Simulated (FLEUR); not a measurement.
**Cd₃Se: 5 runs along one coordinate**

System: Cd₃Se (I4/mmm, 4 atoms in the cell).
Method: Kohn-Sham DFT of a periodic cell, PBE, all-electron, no spin polarisation (FLEUR MaX-R8.1 (later development tree)).

The 5 runs differ only in the geometry, by an even scaling of the cell at fixed fractional positions. The structure derives from a Materials Project entry.

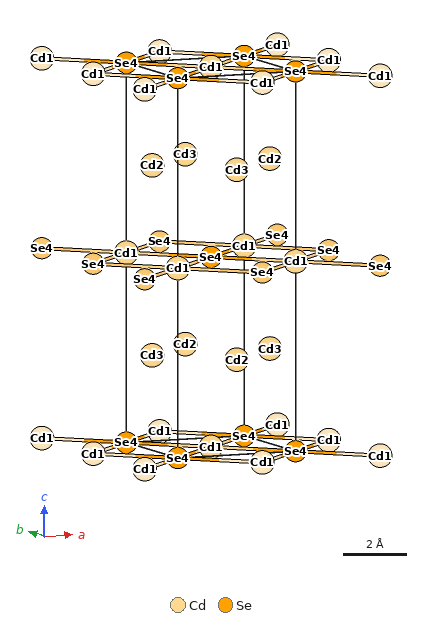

Figure 1. The structure of run 3 (ball-and-stick view of the cell 2 times as large as that of the calculation, set on its symmetry axes, seen slightly off an axis; neighbours outside the cell are drawn fainter; atoms are numbered from 1 in the order of the input). An atom can appear more than once, as a periodic image.

### Input of run 3
```
<?xml version="1.0" encoding="UTF-8" standalone="no"?>
<fleurInput fleurInputVersion="0.39">
   <comment>
      Cd3Se                                                                                               
   </comment>
   <calculationSetup>
      <cutoffs Kmax="4.36" Gmax="13.5" GmaxXC="13.5" numbands="0"/>
      <scfLoop itmax="60" minDistance="0.00001" maxIterBroyd="15" imix="Anderson" alpha="0.05" precondParam="0.0" spinf="2.0" sdNocoIR="T"/>
      <coreElectrons ctail="T" frcor="F" kcrel="0" coretail_lmax="0"/>
      <xcFunctional name="pbe" relativisticCorrections="F"/>
      <magnetism jspins="1"/>
      <soc l_soc="F" theta="0.0" phi="0.0" spav="F"/>
      <expertModes spex="0" secvar="F"/>
      <geometryOptimization l_f="F" forcealpha="1.0" forcemix="BFGS" epsdisp="0.00001" epsforce="0.00001"/>
      <ldaU l_linMix="F" mixParam="0.05" spinf="1.0"/>
   </calculationSetup>
   <cell>
      <bzIntegration valenceElectrons="76.0" mode="hist" fermiSmearingEnergy="0.00183747">
         <kPointListSelection listName="default-1"/>
         <!-- k-points included here -->
         <xi:include xmlns:xi="http://www.w3.org/2001/XInclude" href="kpts.xml"> </xi:include>
      </bzIntegration>
      <!-- symmetry operations included here -->
      <xi:include xmlns:xi="http://www.w3.org/2001/XInclude" href="sym.xml"> </xi:include>
      <bulkLattice scale="1.0000000000">
         <bravaisMatrix>
            <row-1>   -3.8568422031807437     3.8568422031807437    11.5029140985301677</row-1>
            <row-2>    3.8568422031807437    -3.8568422031807437    11.5029140985301677</row-2>
            <row-3>    3.8568422031807437     3.8568422031807437   -11.5029140985301677</row-3>
         </bravaisMatrix>
      </bulkLattice>
   </cell>
   <atomSpecies>
      <species name="Cadmium (Cd)" element="Cd" atomicNumber="48">
         <mtSphere radius="2.45" gridPoints="837" logIncrement="0.015"/>
         <atomicCutoffs lmax="10" lnonsphr="10"/>
         <electronConfig flipSpins="F">
            <coreConfig>(1s1/2) (2s1/2) (2p1/2) (2p3/2) (3s1/2) (3p1/2) (3p3/2) (3d3/2) (3d5/2)</coreConfig>
            <valenceConfig>(4s1/2) (4p1/2) (4p3/2) (5s1/2) (4d3/2) (4d5/2)</valenceConfig>
         </electronConfig>
         <energyParameters s="5" p="5" d="4" f="4"/>
         <lo type="SCLO" l="0" n="4" eDeriv="0"/>
         <lo type="SCLO" l="1" n="4" eDeriv="0"/>
         <lo type="SCLO" l="1" n="4" eDeriv="1"/>
         <lo type="SCLO" l="2" n="4" eDeriv="2"/>
         <lo type="SCLO" l="3" n="4" eDeriv="2"/>
      </species>
      <species name="Selenium (Se)" element="Se" atomicNumber="34">
         <mtSphere radius="2.25" gridPoints="767" logIncrement="0.016"/>
         <atomicCutoffs lmax="9" lnonsphr="9"/>
         <electronConfig flipSpins="F">
            <coreConfig>(1s1/2) (2s1/2) (2p1/2) (2p3/2) (3s1/2) (3p1/2) (3p3/2)</coreConfig>
            <valenceConfig>(3d3/2) (3d5/2) (4s1/2) (4p1/2) (4p3/2)</valenceConfig>
            <stateOccupation state="(4p1/2)" spinUp="0.666667" spinDown="0.666667"/>
            <stateOccupation state="(4p3/2)" spinUp="1.333333" spinDown="1.333333"/>
         </electronConfig>
         <energyParameters s="4" p="4" d="4" f="4"/>
         <lo type="SCLO" l="2" n="3" eDeriv="0"/>
         <lo type="SCLO" l="0" n="4" eDeriv="2"/>
         <lo type="SCLO" l="1" n="4" eDeriv="2"/>
         <lo type="SCLO" l="3" n="4" eDeriv="2"/>
      </species>
   </atomSpecies>
   <atomGroups>
      <atomGroup species="Cadmium (Cd)">
         <relPos label="                   1">1.000/2.000 1.000/2.000 .0000000000</relPos>
         <force calculate="T" relaxXYZ="TTT"/>
      </atomGroup>
      <atomGroup species="Cadmium (Cd)">
         <relPos label="                   2">1.000/4.000 -1.000/4.000 1.000/2.000</relPos>
         <relPos label="                   3">-1.000/4.000 1.000/4.000 1.000/2.000</relPos>
         <force calculate="T" relaxXYZ="TTT"/>
      </atomGroup>
      <atomGroup species="Selenium (Se)">
         <relPos label="                   4">.0000000000 .0000000000 .0000000000</relPos>
         <force calculate="T" relaxXYZ="TTT"/>
      </atomGroup>
   </atomGroups>
   <output dos="F" band="F" slice="F">
      <checks vchk="F" cdinf="F"/>
      <bandDOS minEnergy="-.5*Htr" maxEnergy="0.5*Htr" sigma="0.015" storeEVData="T"/>
      <vacuumDOS vacdos="F" integ="F" star="F" nstars="0" locx1="0.0" locy1="0.0" locx2="0.0" locy2="0.0" nstm="0" tworkf="0.0"/>
      <unfoldingBand unfoldBand="F" supercellX="1" supercellY="1" supercellZ="1"/>
      <plotting iplot="0" polar="F">
         <plot TwoD="T" vec1="  1.0  0.0  0.0" vec2="  0.0  1.0  0.0" vec3="  0.0  0.0  1.0" zero="  0.0  0.0  0.0" file="plot"/>
      </plotting>
      <chargeDensitySlicing numkpt="0" minEigenval="0.0" maxEigenval="0.0" nnne="0" pallst="F"/>
      <specialOutput eonly="F"/>
      <moessbauerParams electricFieldGradient="T" isomerShift="T" coreHyperfine="T" valenceHyperfine="T"/>
      <magneticCircularDichroism mcd="F" energyLo="-10.0" energyUp="0.0"/>
   </output>
  <!-- We include the file relax.xml here to enable relaxations (see documentation) -->
  <xi:include xmlns:xi="http://www.w3.org/2001/XInclude" href="relax.xml"> <xi:fallback/> </xi:include>
</fleurInput>
```

Command:
```bash
inpgen -f crystal.txt -profile fastHighL; fleur_MPI
```

Run 4 has the same physical settings and fractional positions; its lattice vectors (Å) are:
```
  -2.067811    2.067811    6.167182
   2.067811   -2.067811    6.167182
   2.067811    2.067811   -6.167182
```

### Results, with one run withheld

```csv
run,volume per atom (Å³),"free energy per atom, from the lowest run given (meV)"
1,23.834,7.38
2,24.341,1.98
3,25.356,0.00
4,26.370,?
5,26.877,14.16
```

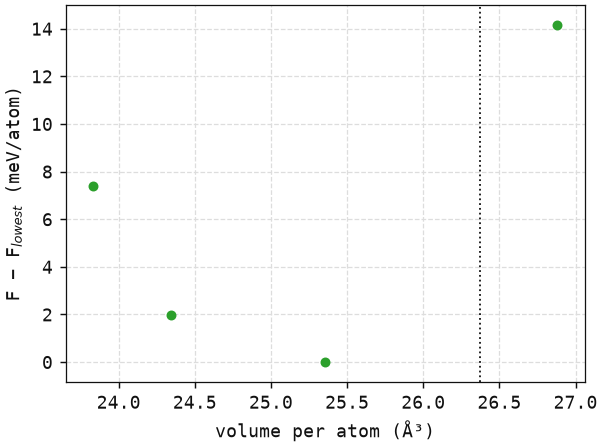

Figure 2. Free energy per atom of the runs given; the dotted line marks run 4.

Estimate the energy of run 4 from the others.

A quadratic polynomial in V^(−2/3) (the Birch–Murnaghan form), fitted to the 4 runs given, misses them by at most 0.07 meV per atom. With x = V^(−2/3) − 0.11678 Å⁻², it reads F = −0.50817 − 39.524 x + 5.0922e+05 x² (meV per atom). At run 4 it gives 7.42 meV per atom, and the run itself gives 7.53. The fit has its minimum at 25.046 Å³ per atom, where V d²F/dV² gives 39.5 GPa. Cell shape and fractional positions are held, so this is the stiffness under even scaling; the relaxed bulk modulus wasn't computed and can be far lower in a crystal of layers, chains or molecules like this one.

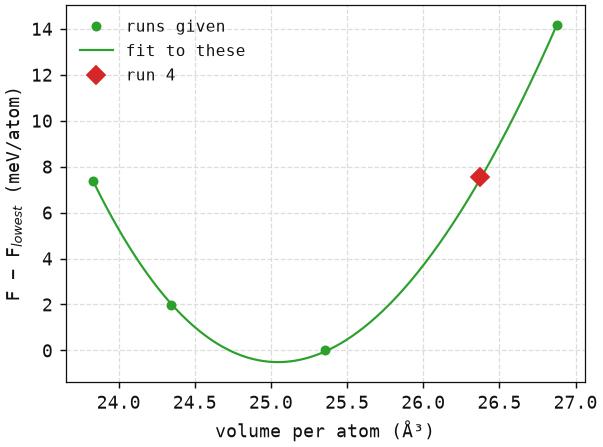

Figure 3. The fit and the withheld run.

### Output (run 4)
```
Welcome to FLEUR        (www.flapw.de)
      MaX-Release 8.1          (www.max-centre.eu)

 ========== k-point set info ==========
 Selected k-point list: default-1
 k-point list type: mesh
 9 x 9 x 9
 Number of k points: 75

 ------------Calculation Setup---------------------------
 Number of MPI-tasks      :            1
 Number of PE/node        :            1
 Number of OMP-threads    :            1
 Most efficient MPI parallelization for:
           1           3           5          15          25          75
 Additional eigenvalue parallelization possible
 Number of basis functions:         1180
 Approximate size of matrices (H+S) per k-point:         0.021 GB
 --------------------------------------------------------

 Iteration:     1   Distance:       5.46001138 me/bohr^3

 Iteration:     2   Distance:       4.79765357 me/bohr^3

 Iteration:     3   Distance:       2.80239878 me/bohr^3

 Iteration:     4   Distance:       1.53778434 me/bohr^3

 Iteration:     5   Distance:       0.92652399 me/bohr^3

 Iteration:     6   Distance:       0.42015431 me/bohr^3

 Iteration:     7   Distance:       0.34242631 me/bohr^3

 Iteration:     8   Distance:       0.08084466 me/bohr^3

 Iteration:     9   Distance:       0.04733678 me/bohr^3

 Iteration:    10   Distance:       0.01460753 me/bohr^3

 Iteration:    11   Distance:       0.00314563 me/bohr^3

 Iteration:    12   Distance:       0.00317436 me/bohr^3

 Iteration:    13   Distance:       0.00075109 me/bohr^3

 Iteration:    14   Distance:       0.00051141 me/bohr^3

 Iteration:    15   Distance:       0.00035744 me/bohr^3

 Iteration:    16   Distance:       0.00029101 me/bohr^3

 Iteration:    17   Distance:       0.00013917 me/bohr^3

 Iteration:    18   Distance:       0.00004865 me/bohr^3

 Iteration:    19   Distance:       0.00001732 me/bohr^3

 Iteration:    20   Distance:       0.00000538 me/bohr^3

 ********************************************************************
 Run finished successfully
 Stop message:
   all done
 ********************************************************************
```

Time and hardware: 5 timed runs behind this (PBE equation of state; inputs of 4 atoms) took 14 to 19 min of wall time each (median 16 min), on one thread of Arm Neoverse V2. The hosts were shared with other jobs, which can slow a run.
